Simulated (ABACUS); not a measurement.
## Run report: CoO, band-structure run (part 1 of 2)

System: CoO (Fm-3m, 2 atoms in the cell).
Method: Kohn-Sham DFT of a periodic cell, PBE, SG15 ONCV 1.2 PBE, spin-polarised (ABACUS 3.10.1).

The structure derives from an entry of the Crystallography Open Database.

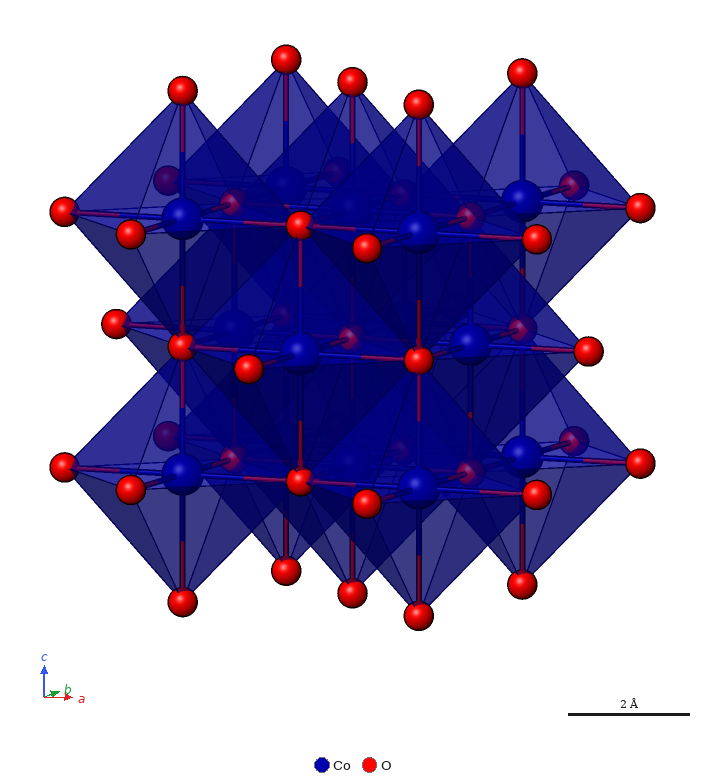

The structure as given in the input (polyhedral view of the cell 4 times as large as that of the calculation, set on its symmetry axes, seen slightly off an axis; polyhedra are completed across the faces of the cell).

The input
```
INPUT_PARAMETERS
suffix              CoO
calculation         scf
basis_type          lcao
pseudo_dir          ./
orbital_dir         ./
symmetry            1
dft_functional      pbe
ecutwfc             100
pseudo_rcut         10
nspin               2
nbands              23
ks_solver           scalapack_gvx
smearing_method     fd
smearing_sigma      0.00367493
scf_thr             1e-07
scf_nmax            100
mixing_type         broyden
mixing_beta         0.4
cal_force           1
cal_stress          1
out_mul             1
out_chg             1
```

File STRU
```
ATOMIC_SPECIES
Co 58.9332 Co_ONCV_PBE-1.2.upf
O 15.9990 O_ONCV_PBE-1.2.upf

NUMERICAL_ORBITAL
Co_confined-atom_7au_4s3p3d1f.orb
O_confined-atom_6au_3s3p2d1f.orb

LATTICE_CONSTANT
5.6963832646

LATTICE_VECTORS
0.0000000000 0.7071067812 0.7071067812
0.7071067812 0.0000000000 0.7071067812
0.7071067812 0.7071067812 0.0000000000

ATOMIC_POSITIONS
Cartesian

Co
0.0
1
0.0000000000 0.0000000000 0.0000000000 1 1 1 mag 2

O
0.0
1
0.7071067812 0.7071067812 0.7071067812 1 1 1 mag 0
```

File KPT
```
K_POINTS
0
Gamma
10 10 10 0 0 0
```

Run on 4 threads of Intel Xeon @ 2.50GHz (Skylake/Cascade Lake), 16 GiB of memory available, shared host.

Command:
```bash
OMP_NUM_THREADS=1 mpirun -np 4 abacus > log
```

Output
```
ABACUS v3.10.1

               Atomic-orbital Based Ab-initio Computation at UStc

 ------------------------------------------------------------------------------------

 READING GENERAL INFORMATION
                           global_out_dir = OUT.CoO/
                           global_in_card = INPUT
                               pseudo_dir = ./
                              orbital_dir = ./
                                    DSIZE = 4
                                    GSIZE = 1

 READING UNITCELL INFORMATION
                                    ntype = 2
                  lattice constant (Bohr) = 5.69638
              lattice constant (Angstrom) = 3.0144

 READING ATOM TYPE 1
                               atom label = Co
                      L=0, number of zeta = 4
                      L=1, number of zeta = 3
                      L=2, number of zeta = 3
                      L=3, number of zeta = 1
             number of atom for this type = 1
               magnetization of element 1 = 2

 READING ATOM TYPE 2
                               atom label = O
                      L=0, number of zeta = 3
                      L=1, number of zeta = 3
                      L=2, number of zeta = 2
                      L=3, number of zeta = 1
             number of atom for this type = 1
               magnetization of element 2 = 0

                        TOTAL ATOM NUMBER = 2
CARTESIAN COORDINATES ( UNIT =       5.696383264600 Bohr ).
    atom                   x                   y                   z     mag                  vx                  vy                  vz
tauc_Co1            0.0000000000        0.0000000000        0.0000000000  2.0000        0.0000000000        0.0000000000        0.0000000000
tauc_O1            0.7071067812        0.7071067812        0.7071067812  0.0000        0.0000000000        0.0000000000        0.0000000000

                          Volume (Bohr^3) = 130.702
                             Volume (A^3) = 19.368

 Lattice vectors: (Cartesian coordinate: in unit of a_0)
                   +0           +0.707107           +0.707107
            +0.707107                  +0           +0.707107
            +0.707107           +0.707107                  +0
 Reciprocal vectors: (Cartesian coordinate: in unit of 2 pi/a_0)
            -0.707107           +0.707107           +0.707107
            +0.707107           -0.707107           +0.707107
            +0.707107           +0.707107           -0.707107
 The esolver type has been set to : ksdft_lcao

                PAO radial cut off (Bohr) = 10

 Read in pseudopotential file is Co_ONCV_PBE-1.2.upf
                     pseudopotential type = NC
          exchange-correlation functional = PBE
                 nonlocal core correction = 0
                        valence electrons = 17
                                     lmax = 2
                           number of zeta = 0
                     number of projectors = 6
                           L of projector = 0
                           L of projector = 0
                           L of projector = 1
                           L of projector = 1
                           L of projector = 2
                           L of projector = 2
                PAO radial cut off (Bohr) = 10

 Read in pseudopotential file is O_ONCV_PBE-1.2.upf
                     pseudopotential type = NC
          exchange-correlation functional = PBE
                 nonlocal core correction = 0
                        valence electrons = 6
                                     lmax = 1
                           number of zeta = 0
                     number of projectors = 4
                           L of projector = 0
                           L of projector = 0
                           L of projector = 1
                           L of projector = 1
     initial pseudo atomic orbital number = 0
 The readin total magnetization is 2

 SETUP THE ELECTRONS NUMBER
            electron number of element Co = 17
      total electron number of element Co = 17
             electron number of element O = 6
       total electron number of element O = 6
            AUTOSET number of electrons:  = 23
                           occupied bands = 12
                                   NLOCAL = 64
                                   NBANDS = 23
                                   NBANDS = 23
                                   NLOCAL = 64

%%%%%%%%%%%%%%%%%%%%%%%%%%%%%%%%%%%%%%%%%%%%%%%%%%%%%%%%%%%%%%%%%%%%%%%%%%%%%%%%%%%%%%%%%%%%%%%%%%%%%%%%%%
 Warning: the number of valence electrons in pseudopotential > 9 for Co: [Ar] 3d7 4s2
 Pseudopotentials with additional electrons can yield (more) accurate outcomes, but may be less efficient.
 If you're confident that your chosen pseudopotential is appropriate, you can safely ignore this warning.
%%%%%%%%%%%%%%%%%%%%%%%%%%%%%%%%%%%%%%%%%%%%%%%%%%%%%%%%%%%%%%%%%%%%%%%%%%%%%%%%%%%%%%%%%%%%%%%%%%%%%%%%%%

 SETUP THE PLANE WAVE BASIS
 energy cutoff for charge/potential (unit:Ry) = 400
            fft grid for charge/potential = [ 40, 40, 40 ]
                        fft grid division = [ 5, 5, 5 ]
        big fft grid for charge/potential = [ 8, 8, 8 ]
                                     nbxx = 128
                                     nrxx = 16000

 SETUP PLANE WAVES FOR CHARGE/POTENTIAL
                    number of plane waves = 17573
                         number of sticks = 889

 PARALLEL PW FOR CHARGE/POTENTIAL
     PROC   COLUMNS(POT)             PW
        1            222           4393
        2            222           4393
        3            223           4394
        4            222           4393
 --------------- sum -------------------
        4            889          17573
                            number of |g| = 217
                                  max |g| = 328
                                  min |g| = 1.5

----------- Double Check Mixing Parameters Begin ------------
mixing_type: broyden
mixing_beta: 0.4
mixing_gg0: 1
mixing_gg0_min: 0.1
mixing_beta_mag: 1.6
mixing_gg0_mag: 0
mixing_ndim: 8
----------- Double Check Mixing Parameters End ------------

 LATTICE VECTORS: (CARTESIAN COORDINATE: IN UNIT OF A0)
                   +0           +0.707107           +0.707107
            +0.707107                  +0           +0.707107
            +0.707107           +0.707107                  +0
                       right hand lattice = 1
                                   NORM_A = 1
                                   NORM_B = 1
                                   NORM_C = 1
                           ALPHA (DEGREE) = 60
                           BETA  (DEGREE) = 60
                           GAMMA (DEGREE) = 60

 The lattice vectors have been changed (STRU_SIMPLE.cif)

(for optimal symmetric configuration:)
                             BRAVAIS TYPE = 3
                     BRAVAIS LATTICE NAME = 03. Cubic F (face-centered)
                                    ibrav = 3
                                    IBRAV = 3
                                  BRAVAIS = FACE CENTERED CUBIC
                       LATTICE CONSTANT A = 1.41421
Original cell was already a primitive cell.
                        ROTATION MATRICES = 48
              PURE POINT GROUP OPERATIONS = 48
                   SPACE GROUP OPERATIONS = 48
                              POINT GROUP = O_h
               POINT GROUP IN SPACE GROUP = O_h

 SETUP K-POINTS
                                    nspin = 2
                   Input type of k points = Monkhorst-Pack(Gamma)
                                   nkstot = 1000
                       right hand lattice = 1
(for reciprocal lattice: )
                             BRAVAIS TYPE = 2
                     BRAVAIS LATTICE NAME = 02. Cubic I (body-centered)
                                    ibrav = 2
                       right hand lattice = 1
(for k-lattice: )
                             BRAVAIS TYPE = 2
                     BRAVAIS LATTICE NAME = 02. Cubic I (body-centered)
                                    ibrav = 2
                       right hand lattice = 1
                        ROTATION MATRICES = 48
                               nkstot_ibz = 47
K-POINTS REDUCTION ACCORDING TO SYMMETRY
     IBZ    DIRECT_X    DIRECT_Y    DIRECT_Z  WEIGHT  ibz2bz
       1  0.00000000  0.00000000  0.00000000  0.0010       0
       2  0.10000000  0.10000000  0.10000000  0.0080       1
       3  0.20000000  0.20000000  0.20000000  0.0080       2
       4  0.30000000  0.30000000  0.30000000  0.0080       3
       5  0.40000000  0.40000000  0.40000000  0.0080       4
       6  0.50000000  0.50000000  0.50000000  0.0040       5
       7  0.10000000  0.10000000  0.00000000  0.0060      11
       8  0.20000000  0.20000000  0.10000000  0.0240      12
       9  0.30000000  0.30000000  0.20000000  0.0240      13
      10  0.40000000  0.40000000  0.30000000  0.0240      14
      11  0.50000000  0.50000000  0.40000000  0.0240      15
      12  0.50000000  0.40000000  0.40000000  0.0240      16
      13  0.40000000  0.30000000  0.30000000  0.0240      17
      14  0.30000000  0.20000000  0.20000000  0.0240      18
      15  0.10000000  0.10000000  0.20000000  0.0120      19
      16  0.20000000  0.20000000  0.00000000  0.0060      22
      17  0.30000000  0.30000000  0.10000000  0.0240      23
      18  0.40000000  0.40000000  0.20000000  0.0240      24
      19  0.50000000  0.50000000  0.30000000  0.0240      25
      20 -0.40000000  0.40000000  0.40000000  0.0240      26
      21  0.50000000  0.30000000  0.30000000  0.0240      27
      22  0.40000000  0.20000000  0.20000000  0.0120      28
      23  0.30000000  0.30000000  0.00000000  0.0060      33
      24  0.40000000  0.40000000  0.10000000  0.0240      34
      25  0.50000000  0.50000000  0.20000000  0.0240      35
      26 -0.30000000  0.40000000  0.40000000  0.0240      36
      27 -0.40000000  0.30000000  0.30000000  0.0120      37
      28  0.40000000  0.40000000  0.00000000  0.0060      44
      29  0.50000000  0.50000000  0.10000000  0.0240      45
      30 -0.20000000  0.40000000  0.40000000  0.0120      46
[... 17 further k points ...]

                               nkstot now = 47
[... K-POINTS DIRECT COORDINATES: 47 rows ...]

           k-point number in this process = 47
       minimum distributed K point number = 47
[... stars of the k points ...]
                             nks(nspin=2) = 94
                          nkstot(nspin=2) = 94

[... K-POINTS CARTESIAN COORDINATES: 94 rows ...]

[... K-POINTS DIRECT COORDINATES: 94 rows ...]

 SETUP PLANE WAVES FOR WAVE FUNCTIONS
     energy cutoff for wavefunc (unit:Ry) = 100
              fft grid for wave functions = [ 40, 40, 40 ]
                    number of plane waves = 2975
                         number of sticks = 271

 PARALLEL PW FOR WAVE FUNCTIONS
     PROC   COLUMNS(POT)             PW
        1             67            744
        2             67            744
        3             69            744
        4             68            743
 --------------- sum -------------------
        4            271           2975

 SET NONLOCAL PSEUDOPOTENTIAL PROJECTORS
 SET NONLOCAL PSEUDOPOTENTIAL PROJECTORS
 max number of nonlocal projetors among all species is 6

 -------------------------------------------
 SELF-CONSISTENT
 -------------------------------------------

 SETUP SEARCHING RADIUS FOR PROGRAM TO SEARCH ADJACENT ATOMS
                  longest orb rcut (Bohr) = 7
   longest nonlocal projector rcut (Bohr) = 2.22
                     search radius (Bohr) = 18.4
              searching radius is (Bohr)) = 18.4
         searching radius unit is (Bohr)) = 5.7
                         PeriodicBoundary = 1
                        Radius(unit:lat0) = 3.24
                                   glayer = [ 5, 5, 5 ]
                             glayer_minus = [ 4, 4, 4 ]

Find the coordinate range of the input atom(unit:lat0).
                                  min_tau = [ -5.66, -5.66, -5.66 ]
                                  max_tau = [ 6.36, 6.36, 6.36 ]
                                BoxNumber = [ 9, 9, 9 ]

 SETUP EXTENDED REAL SPACE GRID FOR GRID INTEGRATION
                          real space grid = [ 40, 40, 40 ]
                 big cell numbers in grid = [ 8, 8, 8 ]
             meshcell numbers in big cell = [ 5, 5, 5 ]
                        extended fft grid = [ 13, 13, 13 ]
                dimension of extened grid = [ 35, 35, 35 ]
                            UnitCellTotal = 125
              Atom number in sub-FFT-grid = 2
    Local orbitals number in sub-FFT-grid = 64
                                ParaV.nnr = 88848
                                 init_chg = atomic

 LCAO ALGORITHM --------------- ION=   1  ELEC=   1--------------------------------
          total magnetism (Bohr mag/cell) = 2.67883
       absolute magnetism (Bohr mag/cell) = 2.67883
                        nelec for spin up = 12.8394
                      nelec for spin down = 10.1606

 Density error is 0.092940771157
----------------------------------------------------------
     Energy           Rydberg                 eV
----------------------------------------------------------
 E_KohnSham     -302.8245353839      -4120.1391754236
 E_Harris       -303.1565640797      -4124.6566575859
 E_Fermi        1.0533784608         14.3319492177
----------------------------------------------------------

 LCAO ALGORITHM --------------- ION=   1  ELEC=   2--------------------------------
          total magnetism (Bohr mag/cell) = 2.93183
       absolute magnetism (Bohr mag/cell) = 2.95073
                        nelec for spin up = 12.9659
                      nelec for spin down = 10.0341

 Density error is 0.0390917023592
----------------------------------------------------------
     Energy           Rydberg                 eV
----------------------------------------------------------
 E_KohnSham     -302.8903480939      -4121.0346032807
 E_Harris       -301.5982042712      -4103.4540846563
 E_Fermi        1.0538717189         14.3386603384
----------------------------------------------------------

 LCAO ALGORITHM --------------- ION=   1  ELEC=   3--------------------------------
          total magnetism (Bohr mag/cell) = 2.93506
       absolute magnetism (Bohr mag/cell) = 2.95341
                        nelec for spin up = 12.9675
                      nelec for spin down = 10.0325

 Density error is 0.0207219184029
----------------------------------------------------------
     Energy           Rydberg                 eV
----------------------------------------------------------
 E_KohnSham     -302.8918825175      -4121.0554801843
 E_Harris       -302.5048650659      -4115.7898376171
 E_Fermi        1.0634617853         14.4691398859
----------------------------------------------------------
```
